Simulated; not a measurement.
## Single-point calculation of PtSe2

PtSe2 (P1, 6 atoms in the cell), computed with DFT, PBE, dispersion d3bj, plane waves, PAW, no spin polarisation.

The structure derives from an entry of the Crystallography Open Database. Figures and captions count atoms from 1; the log counts them from 0 in places.

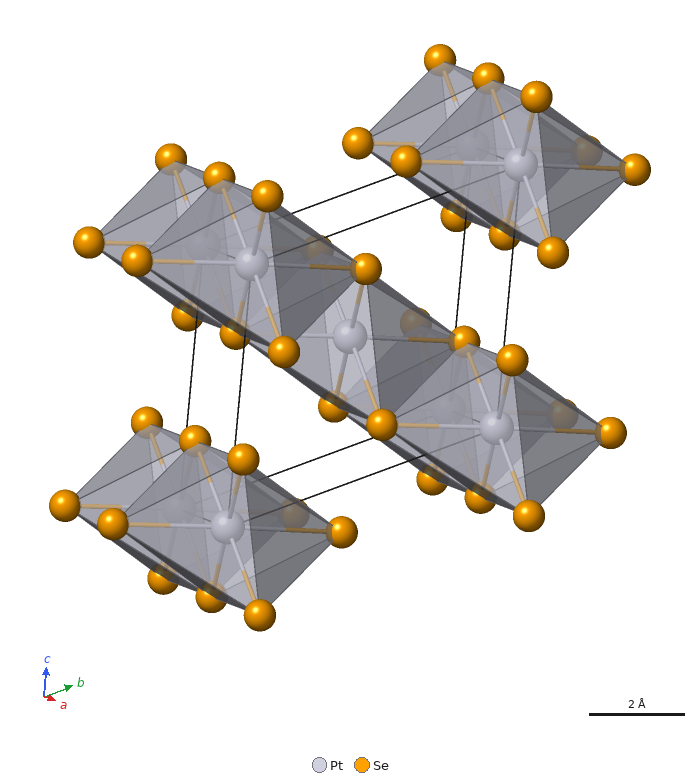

*The structure as given in the input (polyhedral view of the cell of the calculation, seen slightly off an axis; polyhedra are completed across the faces of the cell).*

Input:
```yaml
crystal:
  lattice:
    - [3.7717024412, 0.0, 0.0]
    - [1.8858512206, -3.2663901296, -4.821826355]
    - [1.8858512206, 3.2663901296, -4.821826355]
  atoms:
    - { symbol: Pt, position: [-0.0070965052, 1.000839218, 0.0025302809] }
    - { symbol: Pt, position: [0.4929034948, 0.500839218, 0.5025302809] }
    - { symbol: Se, position: [0.1363201263, 0.533475184, 0.1992963193] }
    - { symbol: Se, position: [0.6363201263, 0.033475184, 0.6992963193] }
    - { symbol: Se, position: [0.870776379, 0.465685598, 0.7981733999] }
    - { symbol: Se, position: [0.370776379, 0.965685598, 0.2981733999] }
  symmetry: { detect: false }
basis:
  ecutwfc: 420
kpoints:
  mp_grid: { grid: [10, 10, 10] }
hamiltonian:
  xc: pbe
  dispersion: d3bj
scf:
  occupations: { method: gaussian, width: 0.15 }
output:
  forces: true
  eigenvalues: true
  stress: true
```

Hardware: 2 threads of Intel Xeon (Granite Rapids), 32 GiB of memory available, shared host.

Launch command:
```bash
dft run input.yaml --threads 2 --pin off --max-ram 5120MiB --backend cpu --events-out ev --progress --plain --runs-dir out
```

The program's output:
```
Engine: dft, x86_64-unknown-linux-gnu
Pseudopotentials: kind: paw
Pseudopotential: Pt, paw, valence charge 18, recommended cutoff 420 eV (normal), Pt.paw
Pseudopotential: Se, paw, valence charge 16, recommended cutoff 420 eV (normal), Se.paw
Functional definition: PBE
  parameter kappa = 0.804
  parameter beta = 0.06672455060314922
  exchange = pbe_x(kappa = kappa, mu = beta*pi^2/3)
  correlation = pbe_c(beta = beta)
Crystal: 6 atoms, lattice volume = 118.808 Å³
Basis set: ecut = 420 eV, 2337 PW (Γ), exchange–correlation on 54×90×90 points (8 copies of the dense FFT grid, shifted against one another)
Bands: 60, of which v1, the nominal top of the filled ones, is band 50 counted from 1 (49 counted from 0)
Symmetry: 1 space group operations
k-points: 504 of 1000 (time reversal used)
Non-local potential: Pt, projectors of the file, l = 0: 3, l = 1: 2, l = 2: 2, l = 3: 1
Non-local potential: Se, projectors of the file, l = 0: 2, l = 1: 2, l = 2: 3, l = 3: 1
PAW form: soft (Blöchl's): semilocal exchange-correlation on the pseudo side does not see the compensation charge
PAW one-centre angular grid: Pt, 590 points (default); XC on 64 Gauss nodes
PAW one-centre angular grid: Se, 590 points (default); XC on 64 Gauss nodes
Initial density: superposition of atomic densities (neutral atoms: chi_scale 0, normalization atom), corrected by the library's trained network
Initial wavefunctions: pseudopotential atomic-orbital guess
Functional: x = pbe(κ = 0.804, μ = 0.2195149727645171), c = pbe(β = 0.06672455060314922)
SCF iter   1: F=—  HF=-46927.450925 eV  |F-HF|=—  |Δ(HF+E_count)|=         —  Δρ=2.96e-3  dr2=8.85e-3  ethr=1.77e-3  ⟨swp⟩=5.4  Hψ=101285  notcnv=0  defer=80
preconditioner: auto → LDOS  [metal: Δε(μ)=0.006 eV  Ē_g=10.054 eV  σ=0.150 eV  W_gap=0.02  n_scr=46 (ndim 8)  ℏωp=22.6 eV  f_vac=0.022  D(μ)=1.33/eV (n_scr^D=6)  β→1.0]
SCF iter   2: F=—  HF=-46927.453731 eV  |F-HF|=—  |Δ(HF+E_count)|=   2.81e-3  Δρ=1.65e-3  dr2=4.82e-3  ethr=8.85e-6  ⟨swp⟩=2.1  Hψ=50665  notcnv=0  defer=92
SCF iter   3: F=—  HF=-46927.452838 eV  |F-HF|=—  |Δ(HF+E_count)|=   8.93e-4  Δρ=2.80e-4  dr2=7.66e-5  ethr=4.82e-6  ⟨swp⟩=2.0  Hψ=37005  notcnv=0  defer=92
SCF iter   4: F=—  HF=-46927.452846 eV  |F-HF|=—  |Δ(HF+E_count)|=   7.70e-6  Δρ=3.81e-5  dr2=1.98e-6  ethr=7.66e-8  ⟨swp⟩=2.0  Hψ=52577  notcnv=0  defer=92
SCF iter   5: F=—  HF=-46927.452847 eV  |F-HF|=—  |Δ(HF+E_count)|=   6.55e-7  Δρ=1.23e-5  dr2=3.83e-7  ethr=1.98e-9  ⟨swp⟩=3.0  Hψ=56971  notcnv=0  defer=92
SCF iter   6: F=-46927.452847 eV  HF=-46927.452847 eV  |F-HF|=9.76e-9  |Δ(HF+E_count)|=   3.32e-8  Δρ=2.96e-6  dr2=7.85e-9  ethr=1.00e-10  ⟨swp⟩=8.2  Hψ=119883  notcnv=0
SCF 1 converged in 6 iterations: F = -46927.452847 eV  dr2 = 7.85e-9
  greatest PAW one-centre occupation: 1.000 electrons in one spin orbital (limit 2), on the Pt atom at site 0 (counted from 0), in its partial waves of l = 0
SCF converged after 6 iterations
Free energy (F): -46927.452847 eV
Harris-Foulkes:  -46927.452847 eV  (|F-HF|=9.76e-9)
Internal energy: -46927.437456 eV  (E = F + TS)
E sigma→0 (E₀):  -46927.445151 eV
Entropy (-TS):   -0.015391 eV (-2.565 meV/atom)
Fermi energy:    13.629270 eV
--- Per-component energies (eV) ---
  E_band       = -1873.247717
  E_kinetic    = 1749.296856
  E_local      = -12946.561064  (includes V_loc(G=0)·N_el)
  E_nonlocal   = -1979.794632
  E_hartree    = 6005.864533
  E_xc         = -941.449832
  E_vxc        = -1000.025987  (∫ρ·V_xc dr)
  E_paw        = -26556.493367  (= ΣΔE_a)
  E_vpaw       = 292.111540  (= ΣTr[D̂ρ^β])
  E_aug_tail   = -0.002005  (compensation charges beyond the density's cutoff)
  E_ewald      = -12255.356869
  E_disp       = -2.941075  (pairwise vdW)
  E_smearing   = -0.015391  (= −TS)
  E_closure    = 0.000000  (closes the sum)
  Σ components = -46927.452847   (vs F -46927.452847, Δ=0.00e0)
--- Forces (eV/Å), atoms counted from 1 ---
  atom   1  Pt     0.44394852    -0.12021256     0.36551121
  atom   2  Pt     0.44394850    -0.12021094     0.36551171
  atom   3  Se    -0.20749171     0.05128998    -0.17622239
  atom   4  Se    -0.20749173     0.05129081    -0.17622167
  atom   5  Se    -0.23645640     0.06892119    -0.18929420
  atom   6  Se    -0.23645636     0.06892131    -0.18929321
  max |Σ_I F_I| component: 8.55e-6 eV/Å
--- Stress (GPa, compression-positive) ---
        0.155479      -0.072591       0.081233
       -0.072591       0.037363      -0.066277
        0.081233      -0.066277       0.022356
  P = ⅓ Tr σ = 0.0717 GPa (0.717 kbar)
--- Band table (eV; the first three rows and the last of 504) ---
  k-point 0: bands = ["-85.6837", "-85.6835", "-39.9404", "-39.9338", "-39.9330", "-39.9306", "-39.8408", "-39.8403", "-34.9235", "-34.9235", "-34.9220", "-34.9220", "-34.9139", "-34.9137", "-34.9090", "-34.9088", "-34.9056", "-34.9055", "-34.8695", "-34.8692", "-34.8685", "-34.8683", "-34.8635", "-34.8635", "-34.8589", "-34.8589", "-34.8575", "-34.8573", "-2.0196", "-0.2932", "0.2689", "1.0803", "6.1145", "6.5337", "7.4232", "7.4276", "7.6018", "7.7995", "9.0476", "9.8597", "9.8613", "10.2873", "10.3141", "10.5661", "11.0947", "11.1783", "12.5523", "12.6515", "12.6565", "14.2600", "14.4035", "14.7212", "14.7472", "15.1200", "17.0180", "17.7669", "18.5655", "18.6032", "20.9480", "20.9517"]
  k-point 1: bands = ["-85.6837", "-85.6836", "-39.9402", "-39.9337", "-39.9331", "-39.9308", "-39.8408", "-39.8403", "-34.9235", "-34.9235", "-34.9220", "-34.9220", "-34.9139", "-34.9137", "-34.9090", "-34.9088", "-34.9056", "-34.9055", "-34.8695", "-34.8692", "-34.8685", "-34.8683", "-34.8635", "-34.8635", "-34.8589", "-34.8589", "-34.8575", "-34.8573", "-1.9802", "-0.2720", "0.1848", "1.0317", "6.2386", "6.6082", "7.4387", "7.4634", "7.5854", "7.8200", "9.0983", "9.8120", "9.8516", "10.1558", "10.3041", "10.5695", "11.1218", "11.1987", "12.4240", "12.5251", "12.5620", "14.0083", "14.3486", "14.8475", "14.9539", "15.1942", "17.2340", "18.0096", "18.3432", "18.9066", "20.8902", "20.9505"]
  k-point 2: bands = ["-85.6837", "-85.6836", "-39.9397", "-39.9336", "-39.9335", "-39.9311", "-39.8407", "-39.8404", "-34.9235", "-34.9234", "-34.9220", "-34.9220", "-34.9138", "-34.9137", "-34.9090", "-34.9088", "-34.9056", "-34.9055", "-34.8695", "-34.8693", "-34.8685", "-34.8683", "-34.8635", "-34.8635", "-34.8589", "-34.8589", "-34.8574", "-34.8573", "-1.8634", "-0.2275", "-0.0231", "0.8982", "6.5700", "6.7932", "7.5094", "7.5573", "7.5652", "7.8749", "9.2146", "9.7013", "9.7842", "9.8641", "10.3523", "10.5619", "10.9639", "11.3730", "12.1106", "12.2606", "12.3157", "13.3366", "14.6006", "15.0502", "15.2842", "15.3725", "17.7858", "18.2383", "18.5927", "19.2426", "20.7890", "20.9290"]
  k-point 503: bands = ["-85.6836", "-85.6836", "-39.9389", "-39.9389", "-39.9353", "-39.9353", "-39.8403", "-39.8403", "-34.9236", "-34.9236", "-34.9219", "-34.9219", "-34.9137", "-34.9137", "-34.9088", "-34.9088", "-34.9055", "-34.9055", "-34.8694", "-34.8694", "-34.8684", "-34.8684", "-34.8633", "-34.8633", "-34.8591", "-34.8591", "-34.8572", "-34.8572", "-0.3422", "-0.3422", "0.2247", "0.2247", "7.0026", "7.0026", "7.3953", "7.3953", "8.0539", "8.0539", "8.9009", "8.9009", "9.2318", "9.2318", "10.3740", "10.3740", "10.5648", "10.5648", "11.3436", "11.3436", "11.9928", "11.9928", "14.1757", "14.1757", "15.3970", "15.3970", "18.9157", "18.9157", "20.6529", "20.6529", "21.2782", "21.2782"]
```

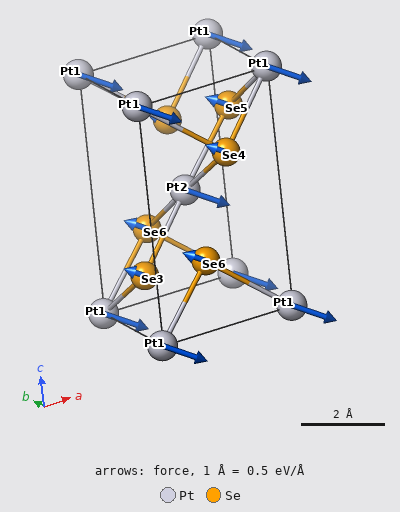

*Forces on the atoms as blue arrows (ball-and-stick view of the cell of the calculation, seen slightly off an axis; atoms are numbered from 1 in the order of the input).*

The largest act on Pt1, Pt2 (0.59 eV/Å); Se5, Se6 (0.31 eV/Å); Se3, Se4 (0.28 eV/Å). The geometry is not a stationary point of this energy.

Key numbers:

| quantity | value |
| --- | --- |
| outcome | converged |
| space group (tolerance 0.01 Å) | P1 (1) |
| electrons treated | 100 |
| free energy | −46927.4528 eV |
| Fermi energy | 13.629 eV |
| gap on the k-point mesh | none (metallic) |
| pressure | 0.07 GPa |
| largest force (length of the vector) | 0.587 eV/Å |
| wall time | 60 s (CPU time 2 min) |
| peak memory | 2.3 GiB |

Settings chosen away from the usual ones: crystal.symmetry set to {"detect": false}. Spin–orbit coupling is left out, which matters for Pt.
